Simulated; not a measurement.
**Where V_P (site 1) puts its levels in the gap of CdP2 (Pna2_1)**

Wanted: the transition levels of a vacancy in CdP2 (Pna2_1), from a cell of 24 host atoms with 1 P taken out.

Main program and level: unnamed code; place-levels on LDA runs: charge-transition levels and formation energies with image-charge correction and potential alignment at the atomic sites; PAW set soft_1.

## (1) Set-up

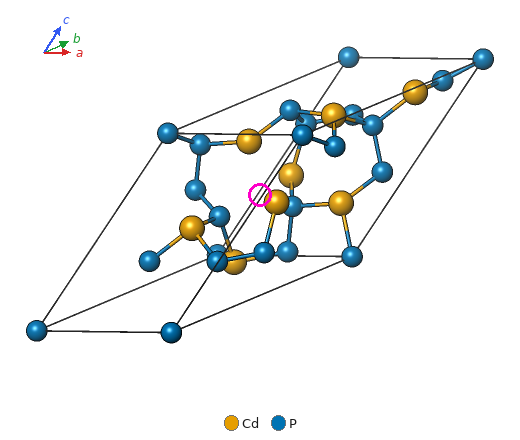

The starting structure, seen from a free direction (cadmium orange, phosphorus blue). A ring marks the centre wherever it is empty. Bonds to atoms that aren't drawn are left out. Some periodic images of atoms are drawn too.

The cell holds 23 atoms: 8 Cd and 15 P. Its edges and angles: a = 7.382 Å, b = 11.016 Å, c = 11.121 Å, α = 39.0°, β = 69.8°, γ = 71.3°. It derives from CdP2 (space group Pna2_1). Nearest the centre at fractional (0.417, 0.680, 0.314): P18 at 2.16 Å, P16 at 2.20 Å, Cd7 at 2.53 Å, Cd6 at 2.55 Å, P14 at 3.55 Å, P13 at 3.55 Å, Cd5 at 3.73 Å, Cd8 at 3.77 Å.

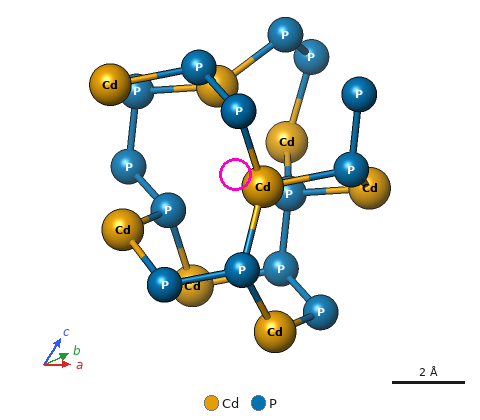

The atoms within 5 Å of the centre. A ring marks the centre wherever it is empty.

The host's dielectric constants go in as inputs: (9.62, 10.11, 10.42) for the electrons alone, (11.36, 12.08, 11.43) with the ions, from a response run on this crystal (DFPT, PBEsol) at that run's own cell.

The cell's shortest repeat is 7.4 Å.

## (2) Charge states

A transition level is the Fermi level at which two charge states cost the same, so each charge needs its own total energy, at its own relaxed structure.

Each atom starts 0.05 Å or so off its site in a random direction. Forces are taken on a 2×2×2 shifted mesh. The cell holds 1 electron more than the neutral one, with a uniform background that keeps it neutral on the whole.

The sampling was tested on the host first: at the k-points planned (1x1x1 shifted 0.25 0.25 0.25) its energy lies 0.088 eV an atom from the dense-mesh value, so the final energies take a denser sampling.

One of the inputs; charge, spin and start change from state to state.

Contents of qm1.relax/input.yaml:

```yaml
crystal:
  lattice:
    - [0.0, 5.33006564, 5.10757188]
    - [9.7600382, 0.0, 5.10757188]
    - [9.7600382, 5.33006564, 0.0]
  atoms:
    - { symbol: Cd, position: [0.14968593, 0.09758943, 0.25002365] }
    - { symbol: Cd, position: [0.64968593, 0.59758943, 0.75002365] }
    - { symbol: Cd, position: [0.34758943, 0.39968593, 0.25270099] }
    - { symbol: Cd, position: [0.84758943, 0.89968593, 0.75270099] }
    - { symbol: Cd, position: [0.24997635, 0.99729901, 0.85031407] }
    - { symbol: Cd, position: [0.74997635, 0.49729901, 0.35031407] }
    - { symbol: Cd, position: [0.24729901, 0.49997635, 0.65241057] }
    - { symbol: Cd, position: [0.74729901, -2.365e-05, 0.15241057] }
    - { symbol: P, position: [0.16055721, 0.43626097, 0.06991528] }
    - { symbol: P, position: [0.66055721, 0.93626097, 0.56991528] }
    - { symbol: P, position: [0.18626097, 0.91055721, 0.58326655] }
    - { symbol: P, position: [0.68626097, 0.41055721, 0.08326655] }
    - { symbol: P, position: [0.43008472, 0.16673345, 0.83944279] }
    - { symbol: P, position: [0.93008472, 0.66673345, 0.33944279] }
    - { symbol: P, position: [0.41673345, 0.68008472, 0.31373903] }
    - { symbol: P, position: [0.91673345, 0.18008472, 0.81373903] }
    - { symbol: P, position: [0.42124363, 0.98196383, 0.14015491] }
    - { symbol: P, position: [0.92124363, 0.48196383, 0.64015491] }
    - { symbol: P, position: [0.23196383, 0.67124363, 0.20663763] }
    - { symbol: P, position: [0.73196383, 0.17124363, 0.70663763] }
    - { symbol: P, position: [0.35984509, 0.04336237, 0.57875637] }
    - { symbol: P, position: [0.85984509, 0.54336237, 0.07875637] }
    - { symbol: P, position: [0.29336237, 0.60984509, 0.76803617] }
    - { symbol: P, position: [0.79336237, 0.10984509, 0.26803617] }
  supercell: [1, 1, 1]
  defects: [{ vacancy: 14 }]
total_charge: -1
basis:
  ecutwfc: 420
  xc_grid: 2
hamiltonian:
  xc: lda
  pseudopotentials: { kind: paw, paw: { folder: soft_1 }, xc_functional: pbe }
kpoints:
  mp_grid: { grid: [2, 2, 2], shift: [0.5, 0.5, 0.5] }
scf:
  occupations: { method: fixed }
  max_iter: 80
output:
  forces: true
  charged_corrections:
    epsilon: [9.62, 10.11, 10.42]
    static_epsilon: [11.36, 12.08, 11.43]
relax:
  f_tol: 0.02
  max_steps: 80
  random_displacement: { amplitude: 0.05, seed: 3829 }
checkpoint:
  write: "../qm1.relax.run"
  compress: false
  write_wavefunctions: true
  write_every: 100000
```

The run is started by

```bash
$ dft run input.yaml --threads 8 --pin off --max-ram 15073MiB --backend cpu --events-out ev --progress --plain --runs-dir out
```

The run of this state that the levels use, under LDA:

Contents of qm1.point/input.yaml:

```yaml
crystal:
  checkpoint: "../qm1.relax.run"
  host: checkpoint
total_charge: -1
basis:
  ecutwfc: 420
  xc_grid: 2
hamiltonian:
  xc: lda
  pseudopotentials: { kind: paw, paw: { folder: soft_1 }, xc_functional: pbe }
kpoints:
  mp_grid: { grid: [2, 2, 2], shift: [0.5, 0.5, 0.5] }
scf:
  occupations: { method: fixed }
  max_iter: 80
output:
  forces: true
  eigenvalues: true
  charged_corrections:
    epsilon: [9.62, 10.11, 10.42]
    static_epsilon: [11.36, 12.08, 11.43]
    defect_position: [0.416733, 0.680085, 0.313739]
  eigenstates: { localisation: true }
  populations: true
  band_densities: [{ bands: [v1, v1] }, { bands: [c1, c1] }]
  write_density: true
  write_potential: true
  volumetric_format: npy
checkpoint:
  write: "../qm1.point.run"
  compress: false
  write_wavefunctions: false
  write_every: 100000
```

Relaxations under LDA at a 2×2×2 shifted mesh; times on 8 threads of Arm Neoverse V2, shared host:

```csv
charge,moment (μB),occupations,outcome,steps,largest displacement against the far atoms (Å),time
−1,0,fixed,converged,10,0.59,41 s
0,1,fixed,converged,6,0.41,49 s
+1,0,fixed,converged,8,0.61,32 s
−1,2,fixed,converged,11,1.09,92 s
+1,2,fixed,converged,9,0.36,80 s
```

Single points under LDA at a 2×2×2 shifted mesh; times on 8 threads of Arm Neoverse V2, shared host:

```csv
charge,moment (μB),occupations,outcome,time
−1,0,fixed,converged,9.2 s
0,1,fixed,converged,18 s
+1,0,fixed,converged,9.4 s
−1,2,fixed,converged,19 s
+1,2,fixed,converged,19 s
```

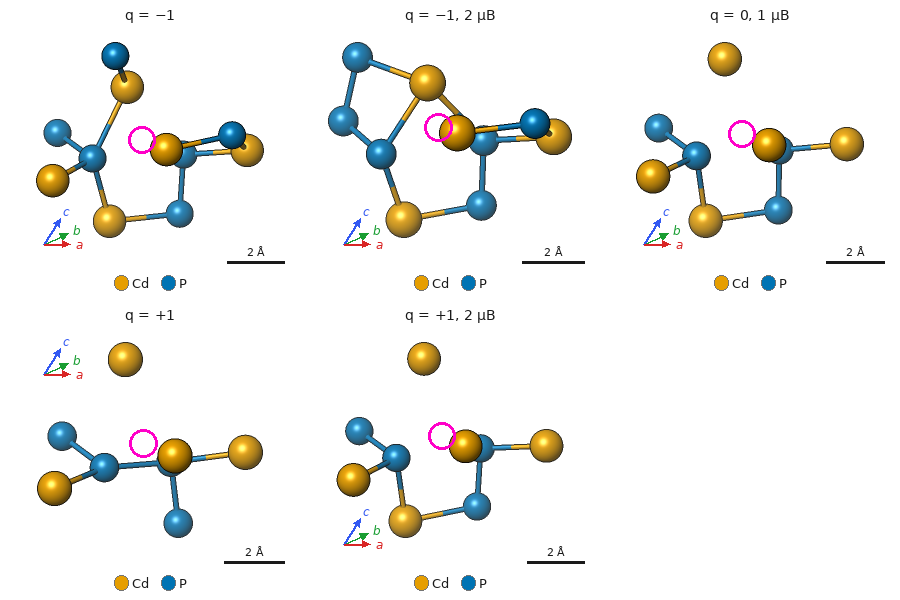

The structures near the centre after relaxation with LDA, by charge. A ring marks the centre wherever it is empty. Bonds to atoms that aren't drawn are left out.

Distances (Å) from the ideal centre to the nearest atoms after relaxation with LDA:

```csv
charge,moment (μB),1.,2.,3.,4.,5.,6.
−1,0,P 1.93,Cd 1.95,P 2.16,Cd 2.90,Cd 3.49,P 3.61
−1,2,Cd 1.49,P 2.10,P 2.12,Cd 2.46,P 3.54,Cd 3.60
0,1,P 1.80,P 2.00,Cd 2.67,Cd 2.93,P 3.45,P 3.56
+1,0,P 1.64,P 1.75,Cd 2.90,Cd 3.10,P 3.30,Cd 3.47
+1,2,P 1.83,P 1.98,Cd 2.78,Cd 2.86,P 3.43,P 3.43
```

## (3) Levels against the band edges, LDA, a 2×2×2 shifted mesh

A charged cell interacts with its images and the background, and its potential has another zero than the host's. place-levels removes the first by a point-charge model, screened by the static dielectric constant since the ions have relaxed around the charge, and the second by comparing potentials at atoms far from the defect.

The host is a run of the defect-free crystal in the same cutoffs, grids and k-points, so that basis and sampling errors cancel in part in the differences. Its band edges come from a run of the primitive cell that searches the zone for them. Chemical potentials are energies per atom of P (black phosphorus), run with the same functional and cutoff.

Contents of levels.point.yaml:

```yaml
host:
  run: host.point.run
  levels_from: { run: edges.point.run }
states: [qm1.point.run, q0_M1.point.run, qp1.point.run, qm1_M2.point.run, qp1_M2.point.run]
geometry_from:
  qm1.point.run: qm1.relax.run
  q0_M1.point.run: q0_M1.relax.run
  qp1.point.run: qp1.relax.run
  qm1_M2.point.run: qm1_M2.relax.run
  qp1_M2.point.run: qp1_M2.relax.run
  host.point.run: host.relax.run
chemical_potentials:
  P:
    energy: -725.958014
    dataset: "<sha256 of the dataset>"
epsilon: [9.62, 10.11, 10.42]
static_epsilon: [11.36, 12.08, 11.43]
vertical:
  - { from: qm1.point.run, to: qm1.point_neutral.run }
  - { from: qp1.point.run, to: qp1.point_neutral.run }
  - { from: qm1_M2.point.run, to: qm1_M2.point_neutral.run }
  - { from: qp1_M2.point.run, to: qp1_M2.point_neutral.run }
```

The run is started by

```bash
$ dft place-levels levels.point.yaml -- --threads 8 --pin off --max-ram 15073MiB
```

Numbers of over 12 decimals in the logs are rounded to 6 here.

Output:

```text
[... repeated set-up lines and file paths are left out, and long positions are rounded to six places ...]
(+1/0) 0.594 eV above the valence edge, 0.720 eV under the conduction edge
(0/-1) 0.626 eV above the valence edge, 0.687 eV under the conduction edge
formation energy of charge +1: +1.784 eV with the Fermi level at the valence edge
formation energy of charge 0: +2.377 eV with the Fermi level at the valence edge
formation energy of charge -1: +3.003 eV with the Fermi level at the valence edge
vertical -1 to 0: no energy, since no alignment is typed
  the change from vertical[0].from (qm1.point.run) to vertical[0].to (qm1.point_neutral.run): by its potential at epsilon [9.62, 10.11, 10.42] it stands at 0.357 0.006 0.184, with an rms radius of about 3.2 Å (1.5 2.3 1.7 Å across the planes of the cell's [...]
vertical +1 to 0: no energy, since no alignment is typed
  the change from vertical[1].from (qp1.point.run) to vertical[1].to (qp1.point_neutral.run): by its potential at epsilon [9.62, 10.11, 10.42] it stands at 0.315 0.590 0.224, with an rms radius of about 3.1 Å (1.7 2.2 1.3 Å across the planes of the cell's [...]
vertical -1 to 0: no energy, since no alignment is typed
  the change from vertical[2].from (qm1_M2.point.run) to vertical[2].to (qm1_M2.point_neutral.run): by its potential at epsilon [9.62, 10.11, 10.42] it stands at 0.457 0.526 0.349, with an rms radius of about 2.9 Å (1.8 1.5 1.7 Å across the planes of the [...]
vertical +1 to 0: no energy, since no alignment is typed
  the change from vertical[3].from (qp1_M2.point.run) to vertical[3].to (qp1_M2.point_neutral.run): by its potential at epsilon [9.62, 10.11, 10.42] it stands at 0.304 0.784 0.237, with an rms radius of about 4.3 Å (2.0 3.0 2.3 Å across the planes of the [...]
  edges by lda of host.levels_from (edges.point.run), its mesh sampled to repeats of 26.65 Å (the valence edge +0.197 eV and the conduction edge -0.093 eV from those of the host's own run), gap 1.313 eV; the host is sampled to repeats of 14.76 Å
  the defect's cells are sampled to repeats of 14.76 Å, like sampling
  charge +1: -75841.6203 eV with its correction of -0.234 eV, at epsilon [11.36, 12.08, 11.43], aligned at sites: -0.4450 eV, mean over 17 atomic sites at or beyond 3.69 Å from the host's site at [0.4165, 0.6802, 0.3137] by the defect at [0.4167, 0.6801, [...]
  charge 0: +0.000 eV for its dipole among its images, +0.079 omitted
  charge -1: -75825.1773 eV with its correction of +0.542 eV, at epsilon [11.36, 12.08, 11.43], aligned at sites: -0.3317 eV, mean over 17 atomic sites at or beyond 3.69 Å from the host's site at [0.4165, 0.6802, 0.3137] by the defect at [0.4167, 0.6801, [...]
  charge +1: states[4] (qp1_M2.point.run) stands 0.818 eV higher, with a moment of 2.00 μB against 0.00
  charge -1: states[3] (qm1_M2.point.run) stands 0.773 eV higher, with a moment of 2.00 μB against 0.00
  of states[2] (qp1.point.run): it parts from the run at its places by a charge that spreads by about 2.2 Å along one vector (1.2 Å or more is wide), by its potential at epsilon [9.62, 10.11, 10.42], taken for that of held ions (one typed too small widens [...]
  of states[1] (q0_M1.point.run): the far atoms show a dipole or second moment of the defect's charge, for which the correction takes or leaves out 0.079 eV: further moments aren't read, and the relaxed atoms' own pattern can pass for one, so compare a larger [...]
  of states[0] (qm1.point.run): it parts from the run at its places by a charge that spreads by about 2.3 Å along one vector (1.2 Å or more is wide), by its potential at epsilon [9.62, 10.11, 10.42], taken for that of held ions (one typed too small widens [...]
  of states[4] (qp1_M2.point.run): it parts from the run at its places by a charge that spreads by about 3 Å along one vector (1.2 Å or more is wide), by its potential at epsilon [9.62, 10.11, 10.42], taken for that of held ions (one typed too small widens [...]
  of states[3] (qm1_M2.point.run): it parts from the run at its places by a charge that spreads by about 1.8 Å along one vector (1.2 Å or more is wide), by its potential at epsilon [9.62, 10.11, 10.42], taken for that of held ions (one typed too small widens [...]
  of vertical[0].from (qm1.point.run): its displacements don't fall off away from the defect: farther atoms stand 0.077 Å off the host's places. [...]
  of vertical[0].to (qm1.point_neutral.run): its displacements don't fall off away from the defect: farther atoms stand 0.077 Å off the host's places. [...]
  of vertical[1].from (qp1.point.run): its displacements don't fall off away from the defect: farther atoms stand 0.089 Å off the host's places. [...]
  of vertical[1].to (qp1.point_neutral.run): its displacements don't fall off away from the defect: farther atoms stand 0.089 Å off the host's places. [...]
  of vertical[2].from (qm1_M2.point.run): its moments are held at its close (magnetization.spin_locking), by a field of 0.362 eV a Bohr magneton, and its energy and levels are of the state that this holds: a run that lets them go can end lower; [...]
  of vertical[3].from (qp1_M2.point.run): it set out from the moments of a save, which an earlier run chose (saved_moments_taken); [...]
  of vertical[3].to (qp1_M2.point_neutral.run): it set out from the moments of a save, which an earlier run chose (saved_moments_taken)
```

Run time: 0.43 s. Hardware: 8 threads of Arm Neoverse V2, shared host.

Under LDA the gap is 1.31 eV, (+1/0) 0.59, (0/−1) 0.63 eV.

Levels between the charges placed, in eV above the valence top:

```csv
,gap (eV),(+1/0),(0/−1)
LDA,1.31,0.59,0.63
```

Corrections by state:

```csv
charge,moment (μB),image terms and alignment (eV),band filling (eV),ε used,"over the lowest of its charge, as the program ranks them, band filling apart (eV)"
+1,0.0,-0.234,-,"principal values (11.36, 11.43, 12.08)",0.000
0,1.0,0.000,-,-,0.000
−1,0.0,0.542,-,"principal values (11.36, 11.43, 12.08)",0.000
+1,2.0,-0.290,-,"principal values (11.36, 11.43, 12.08)",0.818
−1,2.0,0.576,-,"principal values (11.36, 11.43, 12.08)",0.773
```

The charged structures listed were also run neutral, and place-levels reads from each pair, by the potential or the spins, how wide the charge is by which they differ; that can be the carrier of either run.

```csv
charge,rms radius (Å),spread where it is widest against the cell (Å),wide from (Å),reading
+1,3.1,2.21,1.20,wide
−1,3.2,2.27,1.20,wide
```

The neutral runs of these pairs need not share the spin of the lowest neutral state, and very wide values only mean spread over the cell.

From the program's caveats on the states, each cut to its opening words:

- charge +1: it parts from the run at its places by a charge that spreads by about 2.2 Å along one vector (1.2 Å or more is wide), by its potential at epsilon [9.62, 10.11, [...]
- charge +1: its displacements don't fall off away from the defect: farther atoms stand 0.089 Å off the host's places
- charge 0 (1 μB): the far atoms show a dipole or second moment of the defect's charge, for which the correction takes or leaves out 0.079 eV: further moments aren't read, and [...]
- charge −1: it parts from the run at its places by a charge that spreads by about 2.3 Å along one vector (1.2 Å or more is wide), by its potential at epsilon [9.62, 10.11, [...]
- charge −1: the far atoms show a dipole or second moment of the defect's charge, for which the correction takes or leaves out 0.067 eV: further moments aren't read, and [...]
- charge −1: its displacements don't fall off away from the defect: farther atoms stand 0.077 Å off the host's places
- charge +1 (2 μB): it parts from the run at its places by a charge that spreads by about 3 Å along one vector (1.2 Å or more is wide), by its potential at epsilon [9.62, 10.11, [...]
- charge +1 (2 μB): the far atoms show a dipole or second moment of the defect's charge, for which the correction takes or leaves out 0.052 eV: further moments aren't read, and [...]
- charge +1 (2 μB): it set out from the moments of a save, which an earlier run chose
- charge +1 (2 μB): its moments are held at its close (magnetization.spin_locking), by a field of 0.262 eV a Bohr magneton, and its energy and levels are of the state that this [...]
- charge +1 (2 μB): filled levels lie above empty ones at the fixed electron count
- charge −1 (2 μB): it parts from the run at its places by a charge that spreads by about 1.8 Å along one vector (1.2 Å or more is wide), by its potential at epsilon [9.62, 10.11, [...]
- charge −1 (2 μB): its moments are held at its close (magnetization.spin_locking), by a field of 0.362 eV a Bohr magneton, and its energy and levels are of the state that this [...]

The host's formation energy from the elements is -0.118 eV per atom; it sets how far the chemical potentials can move.

Limit set by the element alone; other compounds of these elements are not counted. Chemical potentials from the elements' reference states: Cd 0.00 eV, P -0.18 eV. Formation energy by charge state (Cd-rich; gap 1.31 eV):

```csv
charge,at valence top (eV),at conduction bottom (eV),correction included (eV)
+1,1.61,2.92,-0.23
0,2.20,2.20,0.00
−1,2.83,1.51,0.54
```

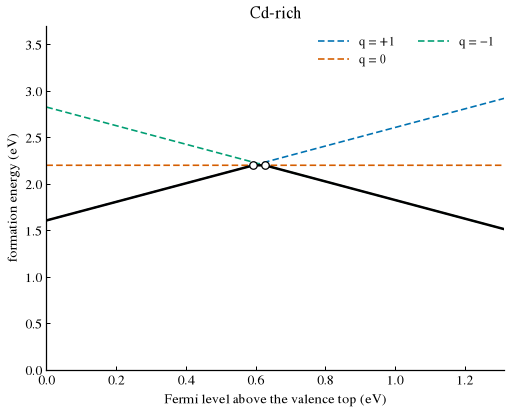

Formation energy against Fermi level; the thick line follows the lowest charge state and circles mark the transition levels.

Limit set by the element alone; other compounds of these elements are not counted. Chemical potentials from the elements' reference states: P 0.00 eV, Cd -0.35 eV. Formation energies (P-rich), with the Fermi level at the valence top and at the conduction bottom (gap 1.31 eV):

```csv
charge,at valence top (eV),at conduction bottom (eV),correction included (eV)
+1,1.78,3.10,-0.23
0,2.38,2.38,0.00
−1,3.00,1.69,0.54
```

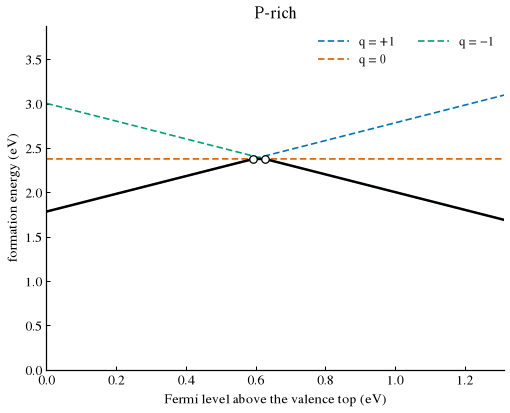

Formation energy against Fermi level; the thick line follows the lowest charge state and circles mark the transition levels.

The charge transition levels (eV, zero at the valence-band top of the host):

```csv
,conduction bottom,valence top
V_P1,1.31,0.00
```

```csv
,level,energy (eV)
V_P1,(+1/0),0.59
V_P1,(0/−1),0.63
```

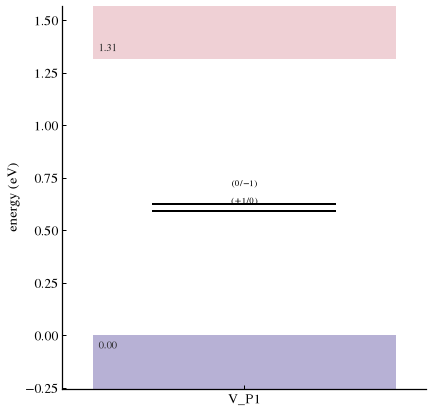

Charge transition levels. Shaded: valence and conduction bands.

## (4) Placing the levels, LDA, cutoff 200

Contents of qm1.s0/input.yaml:

```yaml
crystal:
  checkpoint: "../qm1.relax.run"
  host: checkpoint
total_charge: -1
basis:
  ecutwfc: 200
  xc_grid: 2
hamiltonian:
  xc: lda
  pseudopotentials: { kind: paw, paw: { folder: soft_1 }, xc_functional: pbe }
kpoints:
  mp_grid: { grid: [2, 2, 2], shift: [0.5, 0.5, 0.5] }
scf:
  occupations: { method: fixed }
  max_iter: 80
output:
  forces: true
  eigenvalues: true
  charged_corrections:
    epsilon: [9.62, 10.11, 10.42]
    static_epsilon: [11.36, 12.08, 11.43]
    defect_position: [0.416733, 0.680085, 0.313739]
checkpoint:
  write: "../qm1.s0.run"
  compress: false
  write_wavefunctions: false
  write_every: 100000
```

Elapsed: 2.9 s, on 8 threads; peak memory 0.73 GiB; 20 s of CPU time.

Contents of levels.s0.yaml:

```yaml
host:
  run: host.s0.run
  levels_from: { run: edges.s0.run }
states: [qm1.s0.run, q0_M1.s0.run, qp1.s0.run, qm1_M2.s0.run, qp1_M2.s0.run]
geometry_from:
  qm1.s0.run: qm1.relax.run
  q0_M1.s0.run: q0_M1.relax.run
  qp1.s0.run: qp1.relax.run
  qm1_M2.s0.run: qm1_M2.relax.run
  qp1_M2.s0.run: qp1_M2.relax.run
  host.s0.run: host.relax.run
```

The run is started by

```bash
$ dft place-levels levels.s0.yaml -- --threads 8 --pin off --max-ram 15073MiB
```

Output:

```text
(+1/0) 0.654 eV above the valence edge, 0.707 eV under the conduction edge; not on the lower envelope
(0/-1) 0.628 eV above the valence edge, 0.733 eV under the conduction edge; not on the lower envelope
[...]
edges by lda of host.levels_from (edges.s0.run), its mesh sampled to repeats of 26.65 Å (the valence edge +0.211 eV and the conduction edge -0.098 eV from those of the host's own run), gap 1.361 eV; the host is sampled to repeats of 14.76 Å
[... the lines on each state left out ...]
```

Elapsed: 0.21 s, on 8 threads.

Under LDA the gap is 1.36 eV, (+1/0) 0.65, (0/−1) 0.63 eV; the steps are inverted, so the lowest state changes at (+1/−1) 0.64 eV; the stage before (LDA) gave a gap of 1.31 eV and levels within 0.06 eV of these.

(Continued in part 2 of 2.)

[Logs are printed without paths, hosts, clocks, repeated set-up lines and the standing remarks that a program may print on its own settings, such as how far it seeks lower states.]

[Hosts, paths, dates, database ids (printed as entryN), source tags and the programs' standing remarks are cut or masked in the printed files.]

[Where a table of states has a column of steps, it counts the stored structures, which are thinned; the runs took as many ionic steps or more.]

[A defect's name tells the site on which it was built; relaxed atoms can leave that site.]

[For some hosts the program warned that the k-mesh of the response run may be too coarse for force constants and the static dielectric constant; such warnings are not shown here.]
